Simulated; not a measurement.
# One crystal, many levels of theory: CaHBr (layers cut from the bulk crystal), part 2 of 2

Wanted: a ladder of band gaps for CaHBr (layers cut from the bulk crystal), cheapest first.

Density functionals, hybrids and G0W0, plane waves, PAW. Known limits of the many-body steps: not at the basis limit; coarse mesh for a sheet; no spin-orbit coupling.

So far. Step 5 (HSE06 on the 4×4×1 mesh): The gap stands +1.39 eV against PBEsol. Step 6 (PBE0 on the 4×4×1 mesh): The gap stands +2.13 eV against PBEsol.

In doubt: masses and optical values from hybrid runs of this build are listed as unsure (step 8), which bears on the screening that GW takes from such a start.

**7. G0W0@PBEsol, 4×4×1 mesh, 557 empty bands, screening to 65 eV**

Now the one-shot GW correction: screening in the RPA, then the self-energy of the levels asked for.

This step: G0W0 on PBEsol, plane waves, PAW.

Input file input.yaml:

```yaml
crystal:
  lattice:
    - [3.7301671325, 0.0, 0.0]
    - [0.0, 3.7301671325, 0.0]
    - [0.0, 0.0, 33.7]
  atoms:
    - { symbol: Br, position: [0.0, 0.5, 0.4221900662] }
    - { symbol: Ca, position: [0.5, 0.0, 0.4620996269] }
    - { symbol: H, position: [0.5, 0.5, 0.5] }
    - { symbol: H, position: [0.0, 0.0, 0.5] }
    - { symbol: Ca, position: [0.0, 0.5, 0.5379003731] }
    - { symbol: Br, position: [0.5, 0.0, 0.5778099338] }
  periodic: [true, true, false]
kpoints:
  mp_grid: { grid: [4, 4, 1] }
hamiltonian:
  xc: pbesol
scf:
  occupations: { method: fixed }
  convergence: { dr2_threshold: 1.0e-10 }
gw:
  n_empty_bands: 557
  ecut_chi: 65.0
  qp_bands: [v2, c2]
  qp_kpoints: band_edges
  screening: { model: contour_deformation }
```

Run with:

```sh
dft run input.yaml --threads 8 --pin off --max-ram 17510MiB --backend cpu --events-out ev --progress --plain --runs-dir out
```

Numbers of over 12 decimals in the logs are rounded to 6 here.

The program printed:

```text
[...]
Crystal: 6 atoms, lattice volume = 468.907 Å³
Basis set: ecut = 420 eV, 9161 PW (Γ)
Bands: 24, of which v1, the nominal top of the filled ones, is band 18 counted from 1 (17 counted from 0)
Symmetry: 16 space group operations
[...]
k-points: 6 of 16
[...]
1    20     -2.0545    -6.6707    -4.0684   -12.5017  0.8127    -0.2452    -0.2919  root
[...]
5    17     -7.6908   -15.7029     2.3829   -11.9155  0.7790    -9.1269    -9.0952  root
     5    18     -7.6908   -15.7029     2.3829   -11.9155  0.7790    -9.1269    -9.0952  root
     5    19     -2.1701    -6.4856    -3.7702   -11.6858  0.8181    -0.7126    -0.7402  root
     5    20     -2.1701    -6.4856    -3.7702   -11.6858  0.8181    -0.7126    -0.7402  root
[key lines of the parts left out:]
SCF converged after 9 iterations
Free energy (F): -9099.864812 eV
Fermi energy:    -6.772388 eV
```

It took 70 s on 8 threads of Arm Neoverse V2, shared host; peak memory 5.9 GiB; 8.9 min of CPU time.

Numbers from this step:

| Quantity | Value |
| --- | --- |
| bands summed | 575 |
| plane waves in the screening matrix | 609 |
| G0W0 gap on the mesh | 6.991 eV |
| k of the valence top | 0, 0, 0 |
| k of the conduction bottom | 0, 0, 0 |
| starting gap on the mesh | 4.077 eV |
| least direct G0W0 gap on the computed points | 6.991 eV |

The gap on the mesh goes from 4.08 eV to 6.99 eV, a correction of +2.91 eV. Between the two edge states, bare exchange in place of the xc potential would open the gap by 8.52 eV, and correlation takes back 5.61 eV.

**8. G0W0@HSE06, 4×4×1 mesh, 259 empty bands, screening to 39 eV**

One-shot GW remembers its start. Another functional's orbitals and levels show by how much. Bands and cutoff are not those of the step before, so part of the change comes from them.

This step: G0W0 on HSE06, plane waves, PAW.

Changes to input.yaml since step 7:

```diff
@@ -16,9 +16,8 @@
 hamiltonian:
-  xc: pbesol
+  xc: hse06
 scf:
   occupations: { method: fixed }
-  convergence: { dr2_threshold: 1.0e-10 }
 gw:
-  n_empty_bands: 557
-  ecut_chi: 65.0
+  n_empty_bands: 259
+  ecut_chi: 39.0
   qp_bands: [v2, c2]
```

The program printed:

```text
[...]
Crystal: 6 atoms, lattice volume = 468.907 Å³
Basis set: ecut = 420 eV, 9161 PW (Γ)
Bands: 24, of which v1, the nominal top of the filled ones, is band 18 counted from 1 (17 counted from 0)
Symmetry: 16 space group operations
[...]
k-points: 6 of 16
[...]
SCF iter   1: F=—  HF=-9239.777588 eV  |F-HF|=—  |Δ(HF+E_count)|=         —  Δρ=9.41e-4  dr2=5.23e-3  ethr=1.77e-3  ⟨swp⟩=14.0  Hψ=930  notcnv=0
[...]
1    19     -1.4336    -6.5133    -3.4396   -11.4895  0.8459     0.1257     0.1029  root
     1    20     -1.4187    -6.1204    -3.3527   -10.9182  0.8503     0.0458     0.0264  root
[...]
5    17     -8.6590   -15.9118     2.2753   -12.8241  0.8208    -9.4782    -9.4714  root
     5    18     -8.6590   -15.9118     2.2753   -12.8241  0.8208    -9.4782    -9.4714  root
     5    19     -1.6291    -5.9559    -3.2305   -10.3639  0.8521    -0.4396    -0.4516  root
     5    20     -1.6291    -5.9559    -3.2305   -10.3639  0.8521    -0.4396    -0.4516  root
[key lines of the parts left out:]
Free energy (F): -9245.612407 eV
Fermi energy:    -7.526742 eV
```

Run time: 2.1 min. Hardware: 8 threads; peak memory 5.3 GiB.

This step gave:

```yaml
bands_summed: 277
plane_waves_in_the_screening_matrix: 243
g0w0_gap_on_the_mesh: 7.635 eV
k_of_the_valence_top: 0, 0, 0
k_of_the_conduction_bottom: 0, 0, 0
starting_gap_on_the_mesh: 5.448 eV
least_direct_g0w0_gap_on_the_computed_points: 7.635 eV
```

Against the run with 4×4×1 mesh, 557 empty bands, screening to 65 eV on PBEsol, the gap moves by +0.64 eV, while the start moved by +1.37 eV.

**9. The ladder**

Times are wall times on 8 threads of Arm Neoverse V2, shared host, good to a factor of about two. G0W0 rows are gaps on the mesh, lowered by the amount that the mesh misses the start's edges, a rough step that assumes the same correction there, and left as they are where G0W0 moved an edge. Each GW time includes its own self-consistent start, and the row with a band path holds that path's cost.

| level | mesh | empty bands, cutoff | gap (eV) | least direct gap (eV) | time |
| --- | --- | --- | --- | --- | --- |
| PBEsol | 6×6×1 | - | 4.06 | 4.08 | 2.8 s |
| PBEsol+SOC | 6×6×1 | - | 4.06 | 4.08 | 27 s |
| r2SCAN | 6×6×1 | - | 4.74 | 4.74 | 4.3 s |
| HSE06 | 4×4×1 | - | 5.45 | 5.45 | 35 s |
| PBE0 | 4×4×1 | - | 6.19 | 6.19 | 36 s |
| G0W0@PBEsol | 4×4×1 | 557, 65 eV | 6.98 | - | 70 s |
| G0W0@HSE06 | 4×4×1 | 259, 39 eV | 7.63 | - | 2.1 min |

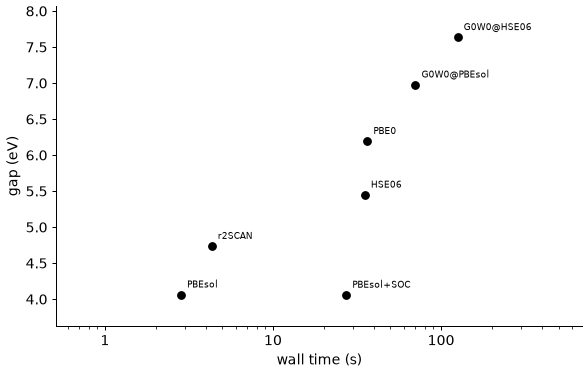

Gap against wall time for each level.

**10. Summary of results**

| Quantity | Value |
| --- | --- |
| PBEsol | 4.06 eV |
| PBEsol+SOC | 4.06 eV |
| r2SCAN | 4.74 eV |
| HSE06 | 5.45 eV |
| PBE0 | 6.19 eV |
| G0W0@PBEsol | 6.98 eV (575 bands) |
| G0W0@HSE06 | 7.63 eV (277 bands) |
| how G0W0 is read | gap on the mesh, lowered by the amount that the mesh misses the start's edges, a rough step that assumes the same correction there |
| known limits | not at the basis limit; coarse mesh for a sheet; no spin-orbit coupling |

In words: No functional comes within 0.25 eV of G0W0@PBEsol. Of the functionals, PBE0 lies nearest G0W0@PBEsol (−0.78 eV). The G0W0 values span 0.66 eV over their starting points, which themselves span 1.39 eV; the highest and lowest are at different counts of bands, so the spread is not like for like. PBE0 lies 0.74 eV above HSE06, from the long-range exchange that HSE06 screens away. Spin-orbit coupling changes the PBEsol gap by −0.003 eV; only rows marked SOC hold it. The G0W0 rows differ in bands and cutoff, so their differences hold a basis part of either sign. Bands and cutoff are finite, so the gap is not at the basis limit. The miss can reach some tenths of an eV and take either sign; the mesh is an error of its own. Mesh or cutoff lie under what a gap needs, so these runs test behaviour and cost; their gaps are not to be quoted. The mesh in the plane is coarse for a sheet; gap and any exciton binding can still move on denser ones.

[Paths, hosts, dates, memory and timing lines, banners, echoed tables and standing remarks are left out of the program output.]

[Logs are printed without paths, hosts, clocks, repeated set-up lines and the standing remarks that a program may print on its own settings, such as how far it seeks lower states.]

[Runs of the session that timed out or met a known fault of the program may be left out.]

[Cells called generated may have been cut or substituted from an entry of the Crystallography Open Database or the Materials Project.]

[Hosts, paths, dates, database ids (printed as entryN), source tags and the programs' standing remarks are cut or masked in the printed files.]
